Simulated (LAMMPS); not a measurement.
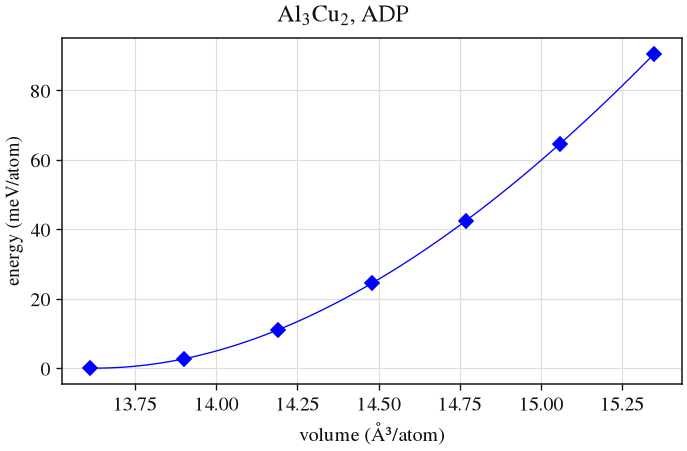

The picture above shows the energy against volume for Al₃Cu₂, space group P-3m1 (No. 164).

Starting cell:
```
Cu Al
1.0
     4.09195    0.00000    0.00000
    -2.04598    3.54373    0.00000
     0.00000    0.00000    4.99278
Cu Al
2 3
Direct
  0.66667 0.33333 0.16049
  0.33333 0.66667 0.83951
  0.66667 0.33333 0.65007
  0.33333 0.66667 0.34993
  0.00000 0.00000 0.00000
```

Calculation (LAMMPS 22 Jul 2025 update 4): interatomic potential or force field; energies at scaled volumes of the given cell, shape and fractions fixed unless a setting frees them, counted from the fit's minimum, third-order Birch-Murnaghan fit.

- method: ADP
- potentials: AlCu.adp

From this curve and the settings, what does the calculation give for the pressure at the same points?

The pressure falls from 0.19 GPa at volume 13.61 Å³/atom to −15.25 GPa at 15.35 Å³/atom, and changes sign near 13.63 Å³/atom.

```json
{"volume (Å³/atom)": "13.61", "pressure (GPa)": "0.19"}
{"volume (Å³/atom)": "13.90", "pressure (GPa)": "-3.10"}
{"volume (Å³/atom)": "14.19", "pressure (GPa)": "-6.07"}
{"volume (Å³/atom)": "14.48", "pressure (GPa)": "-8.75"}
{"volume (Å³/atom)": "14.77", "pressure (GPa)": "-11.15"}
{"volume (Å³/atom)": "15.06", "pressure (GPa)": "-13.32"}
{"volume (Å³/atom)": "15.35", "pressure (GPa)": "-15.25"}
```

Caveats: the fit and the printed pressures don't fully agree, or the minimum lies near the end of the range; shape and atomic fractions are frozen while scaling, which makes layered, chain and framework solids too stiff.

The LAMMPS run behind this needed 0.18 s (wall time) on one thread of Arm Neoverse V1. Launch command: `lmp -in in.lammps -log none -nocite`. The host was shared with other jobs.
